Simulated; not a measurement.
# Run report: Ta4GaSe8, band-structure calculation (part 1 of 2)

The run: band-structure calculation of Ta4GaSe8 (F-43m, 13 atoms in the cell). Method and program: DFT PBEsol, spin-orbit coupling, plane waves, PAW.

The structure derives from an entry of the Crystallography Open Database.

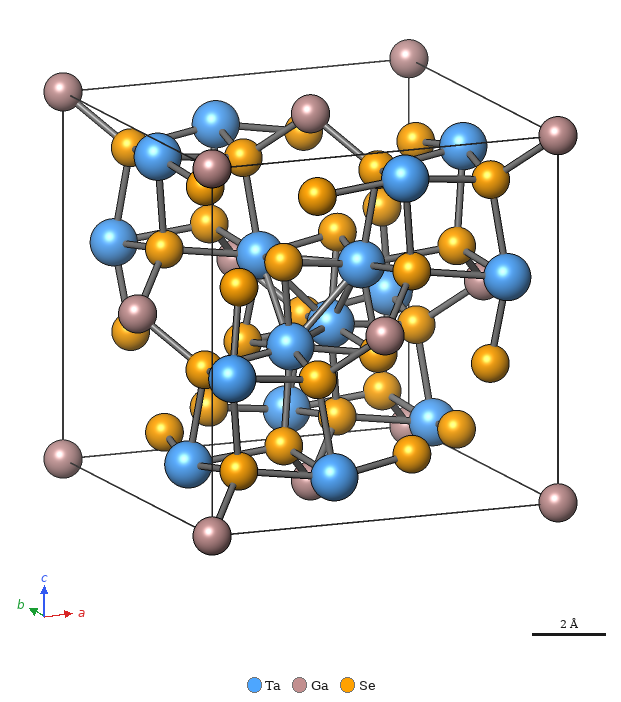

Fig. 1: The structure as given in the input (ball-and-stick view of the cell 4 times as large as that of the calculation, set on its symmetry axes, seen slightly off an axis).

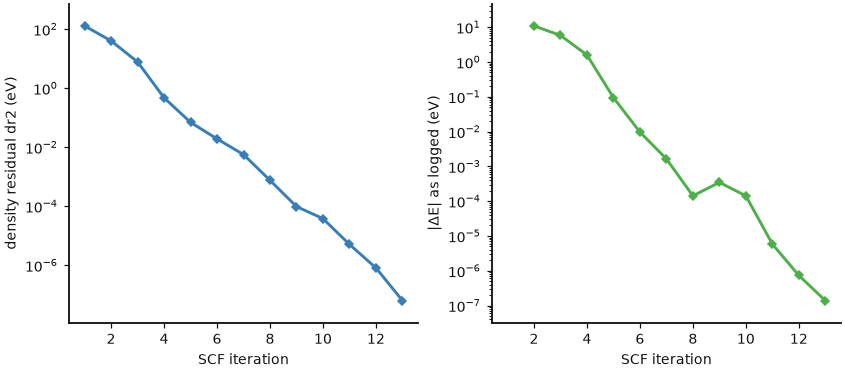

Fig. 2: Convergence of the self-consistent field: density residual dr2 and size of the energy change against the SCF iteration. The residual falls at every step.

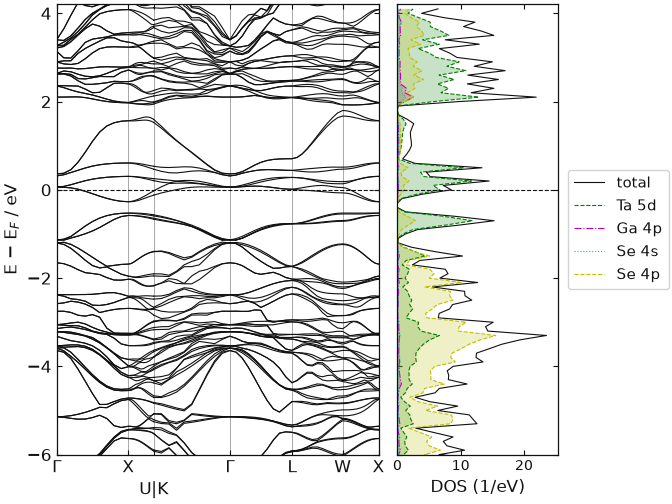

Fig. 3: Band structure along Γ–X–U|K–Γ–L–W–X and density of states (projected on Löwdin-orthogonalised atomic shells), with energies from the Fermi level. Bands cross the Fermi level: a metal at this level of theory.

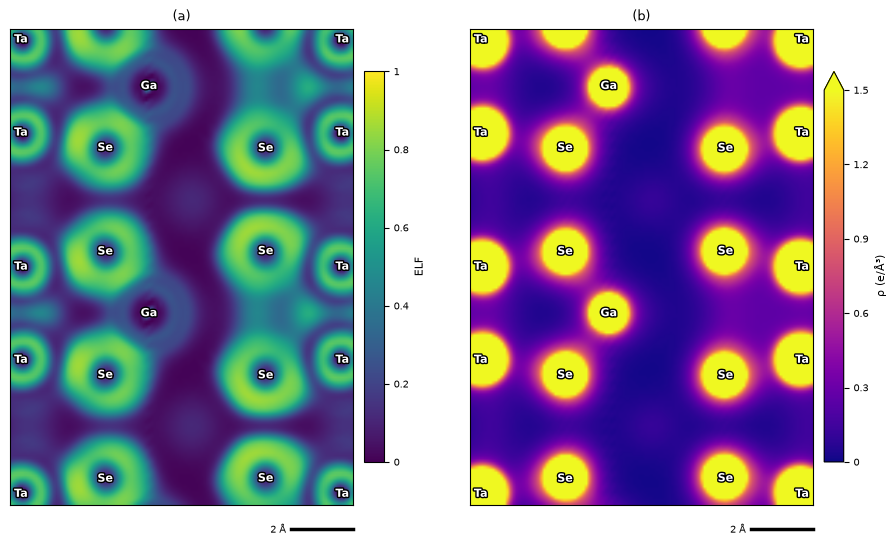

Fig. 4: (a) electron localisation function; (b) valence charge density (pseudo) on the (110) plane of the conventional cell. The section cuts through Ta, Ga and Se sites. Ga–Se (2.43 Å): ρ at the midpoint is about 0.52 e/Å³; the ELF is about 0.70 at the midpoint. Ta–Se (2.52 Å): ρ is about 0.51 e/Å³ halfway; the ELF is about 0.40 at the midpoint (no shared pair; the contact is polar). Ta–Ta (3.00 Å): the density is about 0.29 e/Å³ at the midpoint; the ELF is about 0.35 at the midpoint; no shared electron pair. Ta–Se (2.75 Å): the density is about 0.36 e/Å³ at the midpoint; the ELF is about 0.50 at the midpoint; a polar contact without a shared pair, in a metal. Away from the nuclei the density in this plane falls to 0.01 e/Å³ at its lowest. The strong features right at Ta and Ga lie inside the PAW spheres (semicore, d or f shells) and say nothing about bonding. The fields are those of the smooth PAW valence density.

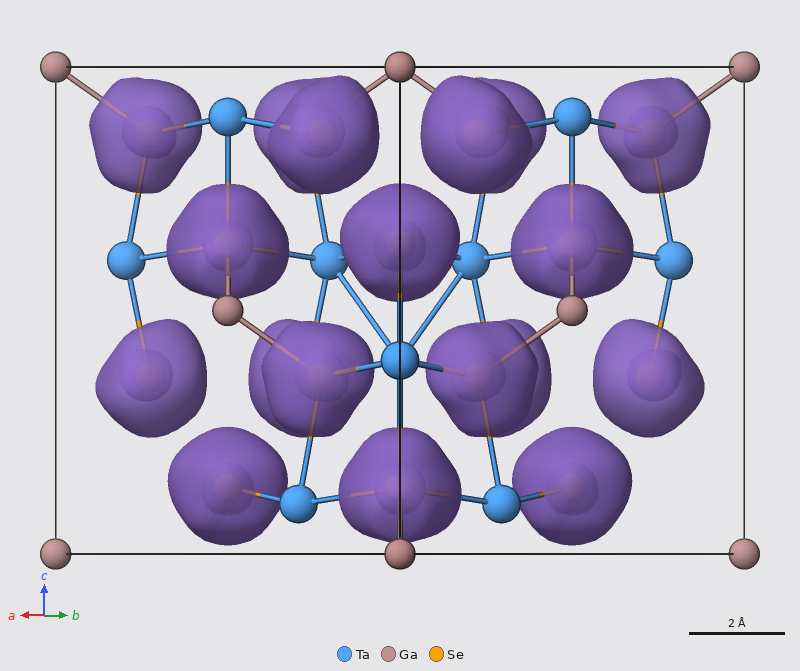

Fig. 5: Isosurface of the ELF at 0.65 (purple), seen along [110]. Core shells and regions of very low density are left out. Sticks mark near contacts. The outline is the cell set on symmetry axes. Values along the shortest contacts: Ga–Se (2.43 Å): the ELF is about 0.70 at the midpoint. Ta–Se (2.52 Å): the ELF is about 0.40 at the midpoint (a polar contact without a shared pair, in a metal).

The input that produced these results follows, with the program's output.

**The input**
```yaml
crystal:
  lattice:
    - [0.0, 5.168110419, 5.168110419]
    - [5.168110419, 0.0, 5.168110419]
    - [5.168110419, 5.168110419, 0.0]
  atoms:
    - { symbol: Ta, position: [0.6025278231, 0.6025278231, 0.6025278231] }
    - { symbol: Ta, position: [0.1924165306, 0.6025278231, 0.6025278231] }
    - { symbol: Ta, position: [0.6025278231, 0.6025278231, 0.1924165306] }
    - { symbol: Ta, position: [0.6025278231, 0.1924165306, 0.6025278231] }
    - { symbol: Ga, position: [0.0, 0.0, 0.0] }
    - { symbol: Se, position: [0.3633248152, 0.3633248152, 0.3633248152] }
    - { symbol: Se, position: [0.9100255545, 0.3633248152, 0.3633248152] }
    - { symbol: Se, position: [0.3633248152, 0.3633248152, 0.9100255545] }
    - { symbol: Se, position: [0.3633248152, 0.9100255545, 0.3633248152] }
    - { symbol: Se, position: [0.8641008262, 0.8641008262, 0.8641008262] }
    - { symbol: Se, position: [0.4076975215, 0.8641008262, 0.8641008262] }
    - { symbol: Se, position: [0.8641008262, 0.8641008262, 0.4076975215] }
    - { symbol: Se, position: [0.8641008262, 0.4076975215, 0.8641008262] }
basis:
  ecutwfc: 420
kpoints:
  mp_grid: { grid: [6, 6, 6] }
  band_path:
    path:
      - [[0.0, 0.0, 0.0], [-0.5, -0.5, 0.0], [-0.375, -0.375, 0.25]]
      - [[-0.375, 0.0, 0.375], [0.0, 0.0, 0.0], [0.0, 0.0, 0.5], [-0.5, -0.25, 0.25], [-0.5, -0.5, 0.0]]
    npoints: 10
hamiltonian:
  xc: pbesol
scf:
  occupations: { method: gaussian, width: 0.1 }
output:
  forces: true
  stress: true
  eigenvalues: true
  populations: true
  dos: { projected: true, de: 0.02 }
  bader: false
  write_density: true
  write_potential: true
  elf: true
  volumetric_format: npy
magnetization:
  noncollinear: true
  spin_orbit: true
```

Run as:
```bash
dft run input.yaml --threads 4 --pin off --max-ram 10240MiB --backend cpu --events-out ev --progress --plain --runs-dir out
```

**The program's output**
```
Engine: dft, x86_64-unknown-linux-gnu
Pseudopotentials: kind: paw_fr
Pseudopotential: Ta, paw_fr, valence charge 13, recommended cutoff 420 eV (normal), Ta.paw#standard-fr
Pseudopotential: Ga, paw_fr, valence charge 13, recommended cutoff 420 eV (normal), Ga.paw#standard-fr
Pseudopotential: Se, paw_fr, valence charge 16, recommended cutoff 420 eV (normal), Se.paw#standard-fr
Functional definition: PBEsol
  exchange = pbesol_x
  correlation = pbesol_c
non-collinear run that drives no moment, with spin-orbit: no starting moment large enough to seed its density (crystal.atoms[].spin), no starting occupations that ask for one, no magnetisation constraint and no magnetic field, so the semilocal B_xc is pinned to zero
Crystal: 13 atoms, lattice volume = 276.074 Å³
Basis set: ecut = 420 eV, 5329 PW (Γ), exchange–correlation on 100×100×100 points (8 copies of the dense FFT grid, shifted against one another)
Bands: 232, of which v1, the nominal top of the filled ones, is band 193 counted from 1 (192 counted from 0)
Symmetry: 24 space group operations + 24 with time reversal
Magnetic group: BNS 216.75 (UNI 1577), of the structure as read, at distance tolerance 6.5e-5 Å
k-points: 16 of 216 (time reversal used)
Projection manifold: j_resolved (fully-relativistic pseudo-atomic orbitals)
Non-local potential: Ta, projectors of the file, l = 0: 3, l = 1: 4, l = 2: 4, l = 3: 2
Non-local potential: Ga, projectors of the file, l = 0: 2, l = 1: 4, l = 2: 6, l = 3: 2
Non-local potential: Se, projectors of the file, l = 0: 2, l = 1: 4, l = 2: 6, l = 3: 2
PAW form: soft (Blöchl's): semilocal exchange-correlation on the pseudo side does not see the compensation charge
PAW frozen core: Ta, regenerated for the run's functional, and the local potential with it (the file was generated under x = pbe(κ = 0.804, μ = 0.2195149727645171), c = pbe(β = 0.06672455060314922))
PAW frozen core: Ga, regenerated for the run's functional, and the local potential with it (the file was generated under x = pbe(κ = 0.804, μ = 0.2195149727645171), c = pbe(β = 0.06672455060314922))
PAW frozen core: Se, regenerated for the run's functional, and the local potential with it (the file was generated under x = pbe(κ = 0.804, μ = 0.2195149727645171), c = pbe(β = 0.06672455060314922))
PAW one-centre angular grid: Ta, 590 points (default); XC on 64 Gauss nodes
PAW one-centre angular grid: Ga, 590 points (default); XC on 64 Gauss nodes
PAW one-centre angular grid: Se, 590 points (default); XC on 96 Gauss nodes
Initial density: superposition of atomic densities (chi_scale 0.1, normalization cell, long waves kept (reshape's long-wave potential 0.05 eV rms))
Initial wavefunctions: pseudopotential atomic-orbital guess
Functional: x = pbesol(κ = 0.804, μ = 0.12345679012345678), c = pbesol(β = 0.046)
SCF iter   1: F=—  HF=-86481.190808 eV  |F-HF|=—  |Δ(HF+E_count)|=         —  Δρ=1.04e-1  dr2=1.29e2  dr2_m=0.00e0 (ungated)  ethr=3.10e-3  |M|=0.00e0 ∫|m|=0.00e0 μB  |m|>n=0.0e0 m-floor=0.0e0 τ_xc=0.0e0  β_m=0.30  ⟨swp⟩=5.2  Hψ=16930  notcnv=0  defer=54
preconditioner: auto → Kerker (q_TF=auto, 2.570 Å⁻¹)  [metal: Δε(μ)=0.013 eV  Ē_g=9.286 eV  σ=0.100 eV  W_gap=0.07  n_scr=64 (ndim 8)  ℏωp=20.1 eV  f_vac=0.010  D(μ)=9.05/eV (n_scr^D=64)]
spin=Noncollinear: Kerker preconditioning applied to the charge; magnetization (m_x, m_y, m_z) channels mix plain (no charge-response kernel on spin).
SCF iter   2: F=—  HF=-86470.281538 eV  |F-HF|=—  |Δ(HF+E_count)|=    1.09e1  Δρ=5.47e-2  dr2=4.02e1  dr2_m=0.00e0 (ungated)  ethr=3.10e-3  |M|=0.00e0 ∫|m|=0.00e0 μB  |m|>n=0.0e0 m-floor=0.0e0 τ_xc=0.0e0  β_m=0.44  ⟨swp⟩=3.0  Hψ=5308  notcnv=0  defer=479
SCF iter   3: F=—  HF=-86464.466168 eV  |F-HF|=—  |Δ(HF+E_count)|=    5.82e0  Δρ=2.39e-2  dr2=7.78e0  dr2_m=0.00e0 (ungated)  ethr=3.10e-3  |M|=0.00e0 ∫|m|=0.00e0 μB  |m|>n=0.0e0 m-floor=0.0e0 τ_xc=0.0e0  β_m=0.55  ⟨swp⟩=3.2  Hψ=4707  notcnv=0  defer=471
SCF iter   4: F=—  HF=-86462.876332 eV  |F-HF|=—  |Δ(HF+E_count)|=    1.59e0  Δρ=9.51e-3  dr2=4.74e-1  dr2_m=0.00e0 (ungated)  ethr=3.10e-3  |M|=0.00e0 ∫|m|=0.00e0 μB  |m|>n=0.0e0 m-floor=0.0e0 τ_xc=0.0e0  β_m=0.72  ⟨swp⟩=3.0  Hψ=5141  notcnv=0  defer=454
SCF iter   5: F=—  HF=-86462.781666 eV  |F-HF|=—  |Δ(HF+E_count)|=   9.47e-2  Δρ=3.92e-3  dr2=6.97e-2  dr2_m=0.00e0 (ungated)  ethr=2.46e-4  |M|=0.00e0 ∫|m|=0.00e0 μB  |m|>n=0.0e0 m-floor=0.0e0 τ_xc=0.0e0  β_m=0.73  ⟨swp⟩=2.1  Hψ=4849  notcnv=0  defer=454
SCF iter   6: F=—  HF=-86462.771986 eV  |F-HF|=—  |Δ(HF+E_count)|=   9.68e-3  Δρ=1.83e-3  dr2=1.92e-2  dr2_m=0.00e0 (ungated)  ethr=3.61e-5  |M|=0.00e0 ∫|m|=0.00e0 μB  |m|>n=0.0e0 m-floor=0.0e0 τ_xc=0.0e0  β_m=0.75  ⟨swp⟩=2.0  Hψ=6303  notcnv=0  defer=454
SCF iter   7: F=—  HF=-86462.773626 eV  |F-HF|=—  |Δ(HF+E_count)|=   1.64e-3  Δρ=9.29e-4  dr2=5.65e-3  dr2_m=0.00e0 (ungated)  ethr=9.93e-6  |M|=0.00e0 ∫|m|=0.00e0 μB  |m|>n=0.0e0 m-floor=0.0e0 τ_xc=0.0e0  β_m=0.68  ⟨swp⟩=2.2  Hψ=5146  notcnv=0  defer=454
SCF iter   8: F=—  HF=-86462.773484 eV  |F-HF|=—  |Δ(HF+E_count)|=   1.42e-4  Δρ=4.12e-4  dr2=7.57e-4  dr2_m=0.00e0 (ungated)  ethr=2.93e-6  |M|=0.00e0 ∫|m|=0.00e0 μB  |m|>n=0.0e0 m-floor=0.0e0 τ_xc=0.0e0  β_m=0.84  ⟨swp⟩=2.0  Hψ=4559  notcnv=0  defer=454
SCF iter   9: F=—  HF=-86462.773831 eV  |F-HF|=—  |Δ(HF+E_count)|=   3.47e-4  Δρ=1.52e-4  dr2=9.76e-5  dr2_m=0.00e0 (ungated)  ethr=3.92e-7  |M|=0.00e0 ∫|m|=0.00e0 μB  |m|>n=0.0e0 m-floor=0.0e0 τ_xc=0.0e0  β_m=0.85  ⟨swp⟩=2.2  Hψ=6316  notcnv=0  defer=450
SCF iter  10: F=—  HF=-86462.773689 eV  |F-HF|=—  |Δ(HF+E_count)|=   1.42e-4  Δρ=8.06e-5  dr2=3.81e-5  dr2_m=0.00e0 (ungated)  ethr=5.05e-8  |M|=0.00e0 ∫|m|=0.00e0 μB  |m|>n=0.0e0 m-floor=0.0e0 τ_xc=0.0e0  β_m=0.77  ⟨swp⟩=2.0  Hψ=6142  notcnv=0  defer=450
SCF iter  11: F=—  HF=-86462.773683 eV  |F-HF|=—  |Δ(HF+E_count)|=   5.84e-6  Δρ=3.44e-5  dr2=5.10e-6  dr2_m=0.00e0 (ungated)  ethr=1.97e-8  |M|=0.00e0 ∫|m|=0.00e0 μB  |m|>n=0.0e0 m-floor=0.0e0 τ_xc=0.0e0  β_m=0.89  ⟨swp⟩=2.0  Hψ=5975  notcnv=0  defer=450
SCF iter  12: F=—  HF=-86462.773684 eV  |F-HF|=—  |Δ(HF+E_count)|=   7.32e-7  Δρ=1.23e-5  dr2=8.14e-7  dr2_m=0.00e0 (ungated)  ethr=2.64e-9  |M|=0.00e0 ∫|m|=0.00e0 μB  |m|>n=0.0e0 m-floor=0.0e0 τ_xc=0.0e0  β_m=0.94  ⟨swp⟩=2.0  Hψ=4775  notcnv=0  defer=450
SCF iter  13: F=-86462.773683 eV  HF=-86462.773683 eV  |F-HF|=3.25e-8  |Δ(HF+E_count)|=   1.39e-7  Δρ=3.12e-6  dr2=6.36e-8  dr2_m=0.00e0 (ungated)  ethr=5.18e-11  |M|=0.00e0 ∫|m|=0.00e0 μB  |m|>n=0.0e0 m-floor=0.0e0 τ_xc=0.0e0  ⟨swp⟩=13.4  Hψ=31064  notcnv=0
SCF 1 converged in 13 iterations: F = -86462.773683 eV  dr2 = 6.36e-8
  greatest PAW one-centre occupation: 1.000 electrons in one spin orbital (limit 2), on the Ta atom at site 3 (counted from 0), in its partial waves of l = 0
NSCF: frozen V_eff on 62 k-points
SCF converged after 13 iterations
Magnetization: |M| = 0.0000 μB,  M = (+0.0000, +0.0000, +0.0000) μB
Absolute magnetization: 0.0000 μB (∫|m|)
  site 0: m = (+0.0000, +0.0000, +0.0000) μB, |m| = 0.0000 μB  (R = 1.04 Å)
  site 1: m = (+0.0000, +0.0000, +0.0000) μB, |m| = 0.0000 μB  (R = 1.04 Å)
  site 2: m = (+0.0000, +0.0000, +0.0000) μB, |m| = 0.0000 μB  (R = 1.04 Å)
  site 3: m = (+0.0000, +0.0000, +0.0000) μB, |m| = 0.0000 μB  (R = 1.04 Å)
  site 4: m = (+0.0000, +0.0000, +0.0000) μB, |m| = 0.0000 μB  (R = 1.00 Å)
  site 5: m = (+0.0000, +0.0000, +0.0000) μB, |m| = 0.0000 μB  (R = 1.04 Å)
  site 6: m = (+0.0000, +0.0000, +0.0000) μB, |m| = 0.0000 μB  (R = 1.04 Å)
  site 7: m = (+0.0000, +0.0000, +0.0000) μB, |m| = 0.0000 μB  (R = 1.04 Å)
  site 8: m = (+0.0000, +0.0000, +0.0000) μB, |m| = 0.0000 μB  (R = 1.04 Å)
  site 9: m = (+0.0000, +0.0000, +0.0000) μB, |m| = 0.0000 μB  (R = 1.00 Å)
  site 10: m = (+0.0000, +0.0000, +0.0000) μB, |m| = 0.0000 μB  (R = 1.00 Å)
  site 11: m = (+0.0000, +0.0000, +0.0000) μB, |m| = 0.0000 μB  (R = 1.00 Å)
  site 12: m = (+0.0000, +0.0000, +0.0000) μB, |m| = 0.0000 μB  (R = 1.00 Å)
Free energy (F): -86462.773683 eV
Harris-Foulkes:  -86462.773683 eV  (|F-HF|=3.25e-8)
Internal energy: -86462.736934 eV  (E = F + TS)
E sigma→0 (E₀):  -86462.755309 eV
Entropy (-TS):   -0.036749 eV (-2.827 meV/atom)
Fermi energy:    12.055691 eV
--- Per-component energies (eV) ---
  E_band       = -3489.881940
  E_kinetic    = 2538.556214
  E_local      = -23613.291238  (includes V_loc(G=0)·N_el)
  E_nonlocal   = -4255.974702
  E_hartree    = 11318.310951
  E_xc         = -1766.193181
  E_vxc        = -1663.193794  (∫ρ·V_xc dr)
  E_paw        = -50063.854536  (= ΣΔE_a)
  E_vpaw       = 867.414743  (= ΣTr[D̂ρ^β])
  E_aug_tail   = -0.004257  (compensation charges beyond the density's cutoff)
  E_ewald      = -20630.123026
  E_core_change = 9.836842  (= ΣΔE_core)
  E_smearing   = -0.036749  (= −TS)
  E_closure    = 0.000000  (closes the sum)
  Σ components = -86462.773683   (vs F -86462.773683, Δ=0.00e0)
--- Forces (eV/Å), atoms counted from 1 ---
  atom   1  Ta    -0.01921699    -0.01921699    -0.01921699
  atom   2  Ta    -0.01921699     0.01921699     0.01921699
  atom   3  Ta     0.01921699     0.01921699    -0.01921699
  atom   4  Ta     0.01921699    -0.01921699     0.01921699
  atom   5  Ga    -0.00000000     0.00000000    -0.00000000
  atom   6  Se    -0.00950631    -0.00950631    -0.00950631
  atom   7  Se    -0.00950631     0.00950631     0.00950631
  atom   8  Se     0.00950631     0.00950631    -0.00950631
  atom   9  Se     0.00950631    -0.00950631     0.00950631
  atom  10  Se    -0.01261931    -0.01261931    -0.01261931
  atom  11  Se    -0.01261931     0.01261931     0.01261931
  atom  12  Se     0.01261931     0.01261931    -0.01261931
  atom  13  Se     0.01261931    -0.01261931     0.01261931
  max |Σ_I F_I| component: 4.34e-17 eV/Å
```

Timing: the PBEsol single point with spin-orbit coupling behind this (13 atoms in its input) took 25 min of wall time on 4 threads of Intel Xeon at 2.5 GHz (Skylake/Cascade Lake), with a peak memory of 6.5 GiB. The host was shared, so the time is rough. The program was a development build.
